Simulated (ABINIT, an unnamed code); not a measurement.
# RbCaH3 (Pm-3m): the gap against temperature, part 6 of 6

How much does zero-point motion change the gap of RbCaH3 (Pm-3m)?

ABINIT 10.8.3; DFT LDA, scalar-relativistic, plane waves, PseudoDojo norm-conserving pseudopotentials.

So far. Step 15 (Electron-phonon self-energy): At 0 K, on the mass shell, the valence top moves by +231 meV and the conduction bottom by -54 meV; Fan and Debye-Waller terms largely cancel.

## 17. The same in the unnamed code

A second program on the same cell, potentials, cutoff and meshes tests the implementation of the phonon response, not its convergence. Its field response is summed in its own way.

This step: DFT LDA, scalar-relativistic, plane waves, PseudoDojo norm-conserving pseudopotentials (unnamed code).

Input file input.yaml:

```yaml
crystal:
  lattice:
    - [4.3972400533, 0.0, 0.0]
    - [0.0, 4.3972400533, 0.0]
    - [0.0, 0.0, 4.3972400533]
  atoms:
    - { symbol: Rb, position: [0.0, 0.0, 0.0] }
    - { symbol: Ca, position: [0.5, 0.5, 0.5] }
    - { symbol: H, position: [0.0, 0.5, 0.5] }
    - { symbol: H, position: [0.5, 0.0, 0.5] }
    - { symbol: H, position: [0.5, 0.5, 0.0] }
kpoints:
  mp_grid: { grid: [4, 4, 4] }
hamiltonian:
  xc: lda
  pseudopotentials: { kind: nc, accuracy: standard }
scf:
  occupations: { method: fixed }
output:
  eigenvalues: true
basis:
  ecutwfc: 843.553
phonons:
  method: dfpt
  dielectric: true
  rigid_motions: translations
  qmesh: [2, 2, 2]
  temperatures: { t_max: 1000, t_step: 50 }
  qpath:
    path:
      - [[0.0, 0.0, 0.0], [0.0, 0.5, 0.0], [0.5, 0.5, 0.0], [0.0, 0.0, 0.0], [0.5, 0.5, 0.5], [0.0, 0.5, 0.0]]
      - [[0.5, 0.5, 0.5], [0.5, 0.5, 0.0]]
    npoints: 10
```

On the command line:

```console
$ dft run input.yaml --threads 4 --pin off --max-ram 8192MiB --backend cpu --events-out ev --progress --plain --runs-dir out
```

The program printed:

```text
Warning: basis.ecutwfc = 843.553 eV is below the records' recommended 1006.821291 eV, and the density's cutoff is lower with it unless basis.ecutrho_ratio is high enough to keep the records' density cutoff: compare with a run at a higher cutoff
Engine: dft, aarch64-unknown-linux-gnu
Pseudopotentials: kind: nc
Pseudopotential: Rb, nc, valence charge 9, recommended cutoff 571.439111 eV (normal), Rb.nc.paw (PseudoDojo's, or run here from an input of PseudoDojo's; its table is named by hamiltonian.pseudopotentials.accuracy)
Pseudopotential: Ca, nc, valence charge 10, recommended cutoff 979.609905 eV (normal), Ca.nc.paw (PseudoDojo's, or run here from an input of PseudoDojo's; its table is named by hamiltonian.pseudopotentials.accuracy)
Pseudopotential: H, nc, valence charge 1, recommended cutoff 1006.821291 eV (normal), H.nc.paw (PseudoDojo's, or run here from an input of PseudoDojo's; its table is named by hamiltonian.pseudopotentials.accuracy)
Functional definition: SPW92
  exchange = slater_x
  correlation = pw_c
Crystal: 5 atoms, lattice volume = 85.024 Å³
Basis set: ecut = 843.553 eV, 4729 PW (Γ), exchange–correlation on 90×90×90 points (8 copies of the dense FFT grid, shifted against one another)
Bands: 16, of which v1, the nominal top of the filled ones, is band 11 counted from 1 (10 counted from 0)
Symmetry: 48 space group operations
k-points: 30 of 64 (irreducible under 2 space group operations, time reversal used)
Non-local potential: Rb, projectors of the file, l = 0: 2, l = 1: 2, l = 2: 2
Non-local potential: Ca, projectors of the file, l = 0: 2, l = 1: 2, l = 2: 2
Non-local potential: H, projectors of the file, l = 0: 2, l = 1: 1
Initial density: superposition of atomic densities (chi_scale 0.1, normalization cell, long waves kept (reshape's long-wave potential 0.00 eV rms))
Initial wavefunctions: pseudopotential atomic-orbital guess
Functional: x = slater, c = lda
SCF iter   1: F=—  HF=-1840.137458 eV  |F-HF|=—  |Δ(HF+E_count)|=         —  Δρ=5.44e-2  dr2=3.00e0  ethr=3.10e-3  ⟨swp⟩=6.5  Hψ=2782  notcnv=0  defer=73
preconditioner: auto → Resta (q_TF=auto, 2.178 Å⁻¹)  ε∞=2.8  [insulator: Δε(μ)=3.866 eV  Ē_g=10.273 eV  n_scr=18 (ndim 8)  ℏωp=14.0 eV  f_vac=0.000  ε∞_Penn≈2.8]
SCF iter   2: F=—  HF=-1839.243075 eV  |F-HF|=—  |Δ(HF+E_count)|=   8.94e-1  Δρ=2.26e-2  dr2=6.45e-1  ethr=3.10e-3  ⟨swp⟩=2.2  Hψ=902  notcnv=0  defer=78
SCF iter   3: F=—  HF=-1839.012568 eV  |F-HF|=—  |Δ(HF+E_count)|=   2.31e-1  Δρ=3.86e-3  dr2=1.10e-2  ethr=2.93e-3  ⟨swp⟩=2.9  Hψ=955  notcnv=0  defer=69
SCF iter   4: F=—  HF=-1839.012065 eV  |F-HF|=—  |Δ(HF+E_count)|=   5.03e-4  Δρ=7.46e-4  dr2=5.52e-4  ethr=4.99e-5  ⟨swp⟩=3.8  Hψ=943  notcnv=0  defer=82
SCF iter   5: F=—  HF=-1839.011934 eV  |F-HF|=—  |Δ(HF+E_count)|=   1.31e-4  Δρ=1.68e-4  dr2=1.91e-5  ethr=2.51e-6  ⟨swp⟩=3.4  Hψ=944  notcnv=0  defer=81
SCF iter   6: F=—  HF=-1839.011934 eV  |F-HF|=—  |Δ(HF+E_count)|=   4.47e-7  Δρ=3.47e-5  dr2=7.95e-7  ethr=8.67e-8  ⟨swp⟩=2.9  Hψ=791  notcnv=0  defer=77
SCF iter   7: F=—  HF=-1839.011907 eV  |F-HF|=—  |Δ(HF+E_count)|=   2.65e-5  Δρ=5.31e-6  dr2=1.70e-8  ethr=3.61e-9  ⟨swp⟩=2.2  Hψ=682  notcnv=0  defer=75
SCF iter   8: F=—  HF=-1839.011907 eV  |F-HF|=—  |Δ(HF+E_count)|=   1.19e-8  Δρ=6.94e-7  dr2=2.59e-10  ethr=7.71e-11  ⟨swp⟩=2.2  Hψ=710  notcnv=0  defer=75
SCF iter   9: F=-1839.011907 eV  HF=-1839.011907 eV  |F-HF|=1.14e-12  |Δ(HF+E_count)|=  3.22e-10  Δρ=7.33e-8  dr2=2.82e-12  ethr=1.00e-12  ⟨swp⟩=19.1  Hψ=5016  notcnv=0
SCF 1 converged in 9 iterations: F = -1839.011907 eV  dr2 = 2.82e-12
DFPT response loops at Γ: preconditioner auto → none (the input reference at scf.mixing.eps_inf says where Resta's filter doesn't serve); β = 0.50; Broyden in place of MSR1
── the response to a field inside a basis, on 4×4×4 k-points: an SCF that follows is theirs, and a resumed run solves both again ──
Bands: 12, of which v1, the nominal top of the filled ones, is band 11 counted from 1 (10 counted from 0)
k-points: 4 of 64
Initial density: handed on by an earlier stage of this run
Initial wavefunctions: pseudopotential atomic-orbital guess (no wavefunctions were taken with the density)
Eigensolver: Dense (4 Hₖ)
SCF iter   1: F=—  HF=-1839.010590 eV  |F-HF|=—  |Δ(HF+E_count)|=         —  Δρ=1.84e-4  dr2=5.88e-6  ethr=1.00e-1
preconditioner: auto → Resta (q_TF=auto, 2.178 Å⁻¹)  ε∞=3.2  [insulator: Δε(μ)=3.565 eV  Ē_g=9.303 eV  n_scr=18 (ndim 8)  ℏωp=14.0 eV  f_vac=0.000  ε∞_Penn≈3.2]
SCF iter   2: F=—  HF=-1839.010591 eV  |F-HF|=—  |Δ(HF+E_count)|=   1.14e-6  Δρ=9.34e-5  dr2=1.54e-6  ethr=2.67e-8
SCF iter   3: F=-1839.010592 eV  HF=-1839.010592 eV  |F-HF|=2.05e-9  |Δ(HF+E_count)|=   5.99e-7  Δρ=4.80e-6  dr2=1.48e-8  ethr=6.99e-9
SCF 1 converged in 3 iterations: F = -1839.010592 eV  dr2 = 1.48e-8
DFPT response loops at Γ: mixed as the last ones told, above
WARN: field response: ε∞ stands inside a basis, on 4×4×4 points; the force constants stand on the 4×4×4 k-mesh, whose period is 13.37 times the interband length at k = (0.0000, -0.5000, -0.5000), direct gap 2.829 eV, under 14: take them and everything formed from them as unconverged, and compare with a denser kpoints.mp_grid
NSCF: frozen V_eff on 10 k-points
NSCF: frozen V_eff on 54 k-points
DFPT response loops at q = (0, 0, -0.5) (fractional): preconditioner auto → Resta (q_TF=auto, 2.178 Å⁻¹)  ε∞=4.6 (no band partly filled); β = 1.00, the filter's whole step (`scf.mixing.beta` (0.50) is not read by the response loops at its default; to damp them type it under 1.00, their step now; it binds the ground state too); Broyden in place of MSR1
NSCF: frozen V_eff on 54 k-points
DFPT response loops at q = (0, -0.5, -0.5) (fractional): mixed as the last ones told, above
NSCF: frozen V_eff on 54 k-points
DFPT response loops at q = (-0.5, -0.5, -0.5) (fractional): preconditioner auto → none (the input reference at scf.mixing.eps_inf says where Resta's filter doesn't serve); β = 0.50; Broyden in place of MSR1
SCF converged after 9 iterations
Free energy (F): -1839.011907 eV
Harris-Foulkes:  -1839.011907 eV  (|F-HF|=1.14e-12)
Internal energy: -1839.011907 eV  (E = F + TS)
E sigma→0 (E₀):  -1839.011907 eV
Fermi energy:    2.660741 eV
--- Per-component energies (eV) ---
  E_band       = -244.375298
  E_kinetic    = 603.789055
  E_local      = -1301.365043  (includes V_loc(G=0)·N_el)
  E_nonlocal   = 46.184191
  E_hartree    = 387.513948
  E_xc         = -417.333399
  E_vxc        = -368.011418  (∫ρ·V_xc dr)
  E_ewald      = -1157.800659
  E_smearing   = -0.000000  (= −TS)
  E_closure    = -0.000000  (closes the sum)
  Σ components = -1839.011907   (vs F -1839.011907, Δ=0.00e0)
--- Band table (eV; the first three rows and the last of 30) ---
  k-point 0: bands = [... 7 lower, -6.6168, -0.4286, 2.0585, 2.0585, 8.6898, 8.6898, 8.6898, 10.0576, ... 1 higher]
  k-point 1: bands = [... 7 lower, -6.6086, 0.1304, 2.1302, 2.1954, 8.4094, 8.4094, 8.8547, 8.8632, ... 1 higher]
  k-point 2: bands = [... 7 lower, -6.6003, 1.0312, 1.8035, 2.3479, 8.1926, 8.1926, 8.2719, 8.9276, ... 1 higher]
  k-point 29: bands = [... 7 lower, -6.7917, 2.3609, 2.3609, 2.3609, 6.9494, 6.9494, 6.9494, 8.5817, ... 1 higher]
--- Phonons (Γ-DFPT): 4 representative perturbations + reference, on 30 of 64 k-points (Σ response iterations 13) ---
  k mesh reduced under 2 symmetry operations, with k and −k counted as one. Each operation leaves every solved perturbation unchanged. A smaller set is not considered because the run solves the response to a homogeneous field
  ASR residual: 1.702e-4 → 0.000e0 eV/Å²; symmetrization residual: 5.048e-7 eV/Å²
  ASR residual per site (eV/Å²): 1.55e-6 1.70e-4 1.04e-5 1.04e-5 1.04e-5
  Γ frequencies (cm⁻¹): 0.00 0.00 0.00 108.25 108.25 108.25 347.75 347.75 347.75 404.48 404.48 404.48 1206.22 1206.22 1206.22
  ε∞ (high-frequency dielectric tensor):
        3.455277    -0.000000     0.000000
       -0.000000     3.455277     0.000000
        0.000000     0.000000     3.455277
  ε⁰ (static dielectric tensor: ions relaxed, cell fixed):
       11.922312    -0.000000    -0.000000
       -0.000000    11.922312     0.000000
       -0.000000     0.000000    11.922312
  ε⁰ − ε∞ (ionic part):
        8.467035    -0.000000    -0.000000
       -0.000000     8.467035     0.000000
       -0.000000     0.000000     8.467035
  softest optical mode at Γ: 108.25 cm⁻¹; the repairs (sum rule, projections) moved no ω² at Γ by more than (2.20 cm⁻¹)²
  Born effective charges Z* (e; rows j = field, columns β = displacement):
    site 0:
         1.08800    0.00000   -0.00000
        -0.00000    1.08800    0.00000
         0.00000    0.00000    1.08800
    site 1:
         1.73653    0.00000   -0.00000
        -0.00000    1.73653    0.00000
        -0.00000    0.00000    1.73653
    site 2:
        -1.06852   -0.00000   -0.00000
         0.00000   -0.87800    0.00000
         0.00000    0.00000   -0.87800
    site 3:
        -0.87800   -0.00000   -0.00000
         0.00000   -1.06852    0.00000
         0.00000    0.00000   -0.87800
    site 4:
        -0.87800   -0.00000    0.00000
         0.00000   -0.87800    0.00000
         0.00000    0.00000   -1.06852
  Z* charge neutrality: 7.675e-4 e pre-enforcement
  solved inside a basis spanned on kpoints, on 4×4×4 k-points, its susceptibility summed on 8×8×8: ε∞ is read to err by 8.1e-3, Z* by 1.1e-2 e (field_mesh: kpoints solves on kpoints); Z* is corrected for what the basis lacks
  optical modes at Γ without the LO–TO term, one row a degenerate level:
      ω (cm⁻¹)  modes    IR ((D/Å)²/amu)
        108.25      3             2.9233
        347.75      3             0.0000
        404.48      3           116.9102
       1206.22      3            70.5914
  optical modes at Γ + LO–TO along q̂ = [1.0000, 0.0000, 0.0000]:
      ω (cm⁻¹)  modes    IR ((D/Å)²/amu)
        108.25      2             1.9488
        118.61      1             0.1065
        347.75      3             0.0000
        404.48      2            77.9401
        640.72      1            28.4495
       1206.22      2            47.0609
       1290.94      1            34.9189
  optical modes at Γ + LO–TO along q̂ = [0.0000, 1.0000, 0.0000]:
      ω (cm⁻¹)  modes    IR ((D/Å)²/amu)
        108.25      2             1.9488
        118.61      1             0.1065
        347.75      3             0.0000
        404.48      2            77.9401
        640.72      1            28.4495
       1206.22      2            47.0609
       1290.94      1            34.9189
  optical modes at Γ + LO–TO along q̂ = [0.0000, 0.0000, 1.0000]:
      ω (cm⁻¹)  modes    IR ((D/Å)²/amu)
        108.25      2             1.9488
        118.61      1             0.1065
        347.75      3             0.0000
        404.48      2            77.9401
        640.72      1            28.4495
       1206.22      2            47.0609
       1290.94      1            34.9189
--- Phonons (arbitrary-q DFPT): 4 irreducible q on the 2×2×2 mesh ---
  q = [0.0000, 0.0000, 0.0000] (star 1, of the zone-centre solve; hermiticity 9.91e-8, symmetrization 7.94e-8): -0.00 -0.00 0.00 108.25 108.25 108.25 347.75 347.75 347.75 404.48 404.48 404.48 1206.22 1206.22 1206.22
  q = [0.0000, 0.0000, -0.5000] (star 3, 9 solved perturbations in 216 linear systems a pass and spin channel, the states on 27 of 64 k-point pairs; hermiticity 1.17e-7, symmetrization 2.15e-14): 61.82 61.82 86.84 106.93 106.93 193.90 404.73 404.73 421.53 428.30 428.30 669.08 1205.54 1205.54 1313.77
  q = [0.0000, -0.5000, -0.5000] (star 3, 9 solved perturbations in 216 linear systems a pass and spin channel, the states on 27 of 64 k-point pairs; hermiticity 1.36e-7, symmetrization 1.09e-13): 59.95 64.33 64.33 126.00 196.20 203.00 203.00 451.30 451.30 462.62 462.62 674.17 1204.57 1222.36 1347.26
  q = [-0.5000, -0.5000, -0.5000] (star 1, 4 solved perturbations in 81 linear systems a pass and spin channel, the states on 27 of 64 k-point pairs; hermiticity 6.48e-8, symmetrization 4.54e-13): 68.63 68.63 68.63 146.89 146.89 146.89 221.44 221.44 221.44 602.57 602.57 602.57 1222.32 1222.32 1365.36
  sum rule: each row above includes the acoustic sum rule's correction from the zone centre's row sums; it moved no ω² by more than (1.67 cm⁻¹)²
  mesh force constants: q→R imaginary residual 8.23e-18; ASR residual 1.702e-4 → 0.000e0 eV/Å²; symmetrization residual 6.217e-15 eV/Å²
  interpolated dispersion: 63 rows × 15 modes
  density of states and harmonic sums: on the 14×14×14 q-mesh, interpolated from the force constants of a 2×2×2 supercell (with the dipole–dipole term)
  largest difference from the sums on the solved wave vectors: F 6.10e-2 eV, S 9.41e-5 and C_V 3.15e-5 eV/K
  zero-point energy: 0.438996 eV/cell   skipped modes (ω ≤ 0): 3   left out of the sums: 7.29e-5 of the cell's modes: C_V's classical limit lies that fraction below 3 k_B per atom; for a crystal, a wire or a layer, F and S can be off by more, and a phonons.interpolated_qmesh denser along its periods is the remedy for the sampling
```

Run time: 87 s. Hardware: 4 threads of Arm Neoverse V2, shared host; peak memory 0.71 GiB.

Numbers from this step:

| Property | Result |
| --- | --- |
| sum-rule residual before enforcement | 1.70e-4 eV/Å² |
| miss of the charge sum rule | 7.68e-4 e |
| estimated error of the dielectric tensor | 0.008056 |
| estimated error of the Born charges | 0.01067 e |
| mean frequency | 472.1 cm⁻¹ |
| Debye temperature (second moment) | 1182 K |
| logarithmic mean frequency | 294.4 cm⁻¹ |
| lowest optical zone-centre mode | 108.2 cm⁻¹ |
| mean high-frequency dielectric constant | 3.455 |
| largest Born charge in size (third of the trace) | 1.736 e |
| mean static dielectric constant | 11.92 |
| zero-point energy per atom | 87.8 meV |
| heat capacity at 300 K | 17.05 J/(mol atoms K) |
| vibrational entropy at 300 K | 22.28 J/(mol atoms K) |

Transverse modes. Infrared lines, with heights relative to the strongest:

```tsv
position (cm⁻¹)	label	IR intensity ((D/Å)²/amu), degenerate modes summed, relative
108	T1u	2.5
348	T2u	0.0
404	T1u	100
1206	T1u	60
```

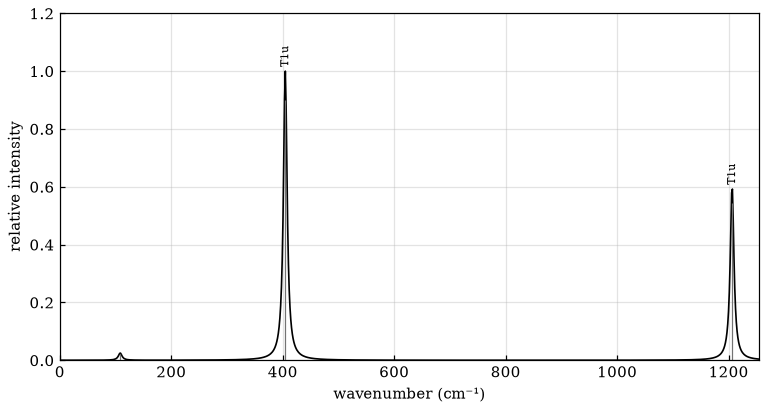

The infrared spectrum, broadened with Lorentzians of width 8 cm⁻¹; bars mark the lines.

The log warns that the force constants on this k mesh are to be taken as unconverged.

## 18. The two compared: ABINIT PseudoDojo and the unnamed code, PseudoDojo

Worked out from the results:

| Quantity | Value |
| --- | --- |
| root-mean-square difference | 0.05 cm⁻¹ |
| largest difference | 0.11 cm⁻¹ |
| root-mean-square difference on the path | 0.1 cm⁻¹ |
| largest difference on the path | 0.7 cm⁻¹ |

The 12 of 57 modes that differ most. Frequencies side by side:

```tsv
q (reciprocal lattice)	mode	ABINIT PseudoDojo (cm⁻¹)	unnamed code, PseudoDojo (cm⁻¹)
0 0 0	13	1206	1206
0 0 0	14	1206	1206
0 0 0	15	1206	1206
0.5 0 0	13	1206	1206
0.5 0 0	14	1206	1206
0.5 0 0	15	1314	1314
0.5 0.5 0	13	1205	1205
0.5 0.5 0	14	1222	1222
0.5 0.5 0	15	1347	1347
0.5 0.5 0.5	13	1222	1222
0.5 0.5 0.5	14	1222	1222
0.5 0.5 0.5	15	1365	1365
```

The two runs side by side. Further quantities:

```tsv
quantity	ABINIT PseudoDojo	unnamed code, PseudoDojo
mean ε∞	3.478	3.455
largest Born charge in size (e; the first before, the second after the charge sum rule)	1.742	1.737
```

The interpolated bands of the two lie on top of each other.

At the solved wavevectors the largest difference (acoustic modes at Γ apart) is 0.008 % of the highest mode.

## 19. What came out

```
space group after relaxation                                       : Pm-3m
volume per atom                                                    : 17.0 Å³
highest optical zone-centre mode (no LO-TO term)                   : 1206 cm⁻¹
lowest optical zone-centre mode                                    : 108.3 cm⁻¹
highest mode moved by the LO-TO term                               : 1291 cm⁻¹
mean high-frequency dielectric constant                            : 3.48
largest Born charge in size (third of the trace)                   : 1.74 e
mean static dielectric constant                                    : 12.0
q mesh                                                             : 2×2×2
lowest mode on the q mesh (acoustic ones at the zone centre apart) : 60.0 cm⁻¹
zero-point energy per atom                                         : 87.7 meV
heat capacity at 300 K                                             : 17.1 J/(mol atoms K)
vibrational entropy at 300 K                                       : 22.2 J/(mol atoms K)
Kohn-Sham gap on the mesh                                          : 2.83 eV
zero-point shift of the gap                                        : -285 meV
shift of the gap at 300 K                                          : -335 meV
imaginary modes on the q mesh                                      : none
largest difference from the unnamed code, PseudoDojo                         : 0.11 cm⁻¹
```

Electron-phonon coupling alone, on the mass shell and without the expansion of the lattice, changes the 2.83 eV Kohn-Sham gap of RbCaH3 (Pm-3m) by -285 meV at 0 K and by -335 meV at 300 K, in the last sum; the other sums gave -105, -185 and -258 meV at 0 K, so the value is not converged. At the LDA level the optical modes of RbCaH3 (Pm-3m) at the zone centre (no LO-TO term) run from 108 to 1206 cm⁻¹. Along the directions run, the highest mode that the macroscopic field moves lies at 1291 cm⁻¹. Lattice motion raises the mean dielectric constant from 3.478 to 12.02. ABINIT PseudoDojo and the unnamed code, PseudoDojo agree to 0.11 cm⁻¹ (0.008 % of the highest mode compared) on all solved modes but the acoustic ones at Γ, without the LO-TO term. These are harmonic frequencies at zero temperature: anharmonic shifts and linewidths and thermal expansion are left out. The unnamed code warns that the cutoff lies 16 % under the one recommended for these files; agreement at one cutoff is not convergence. The unnamed code's log warns that force constants on this k mesh are to be taken as unconverged, an error that the frequencies of both programs share. The relaxed cell is 10 % smaller in volume than the measured one, and all results belong to that cell. The q mesh stands for a supercell only 8.8 Å across, so branches between the solved wavevectors are rough.

[Host names and launcher messages were left out of these logs when they were recorded.]

[Logs are printed without paths, hosts, clocks, repeated set-up lines and the standing remarks that a program may print on its own settings, such as how far it seeks lower states.]

[Hosts, paths, dates, database ids (printed as entryN), source tags and the programs' standing remarks are cut or masked in the printed files.]
